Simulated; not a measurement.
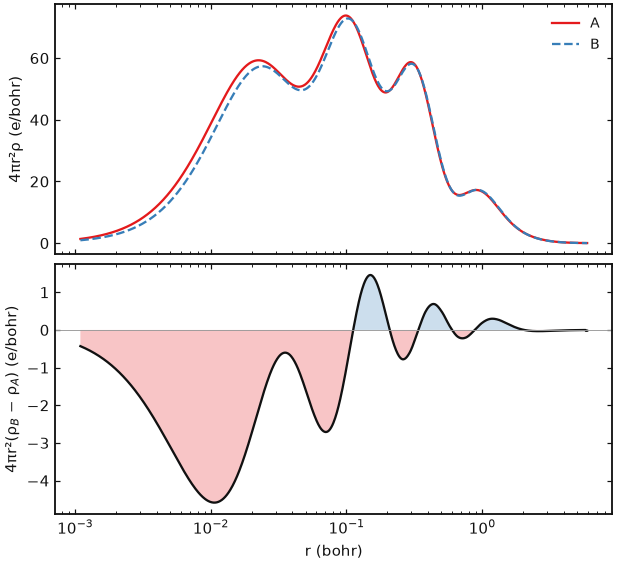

Atomic palladium (Pd) in [Kr] 4d10 was computed at two levels of relativity: the Dirac run; the non-relativistic run. Computed with the in-house radial solver. Models: Dirac Kohn-Sham, LDA (Slater exchange, Perdew-Wang correlation), spin-unpolarised, spherical densities, finite nucleus and non-relativistic Kohn-Sham, LDA (Slater exchange, Perdew-Wang correlation), spin-unpolarised, spherical densities, point nucleus.

The plot shows both radial densities and the radial density of run B less that of run A; on the logarithmic r axis, areas aren't charges.

Q: Assign A and B and describe the change of the density.

Answer: A is the Dirac run; B is the non-relativistic run. B holds 0.38 electrons more than A where the difference is positive (most at r = 0.15 bohr) and 0.38 electrons fewer where it is negative (most at r = 0.011 bohr), with no net change. Relativity draws the inner s and p1/2 density in, so the more relativistic run gains charge close to the nucleus.

Of two timed runs behind this, the shorter took 0.1 s of wall time and the longer 0.13 s, on one thread (processor not recorded).
